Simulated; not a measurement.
# Lattice vibrations of CaCd along high-symmetry lines

CaCd, cubic, space group Pm3̄m (No. 221); a = 3.770 Å. The phonons were computed with PBEsol by density-functional perturbation theory on 4 × 4 × 4 wavevectors (a plane-wave cutoff of 420 eV and 12 × 12 × 12 k-points), at the computed lattice constants. The density of states beside it is slightly smoothed.

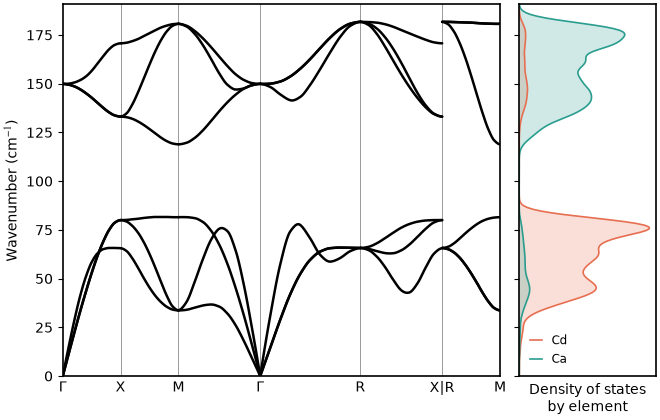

**What is the highest frequency on the path, in cm⁻¹ and in meV?** 182 cm⁻¹, which is 22.5 meV.

**What do the slopes of the acoustic branches at Γ tell?** The slopes of the acoustic branches next to Γ give speeds of sound towards X of 2.5 km/s for the two transverse waves and 3.3 km/s for the longitudinal one.

**What is the widest gap in the spectrum on these lines?** It runs from 81.6 to 119 cm⁻¹, with three branches below it.

**How many atoms does the primitive cell hold, judging by the number of branches?** Two: there are 6 branches, three for each atom.

Under the gap Cd carries about 95 % of the kinetic energy, over it Ca carries about 95 %.

Whether CaCd takes this structure at room conditions isn't tested here.

Cost of the run (DFPT phonons, PBEsol, CaCd, 2 atoms, k-mesh 12×12×12, cutoff 420 eV, q-mesh 4×4×4): 6.2 min of wall time on 4 threads of Arm Neoverse V2, shared host.
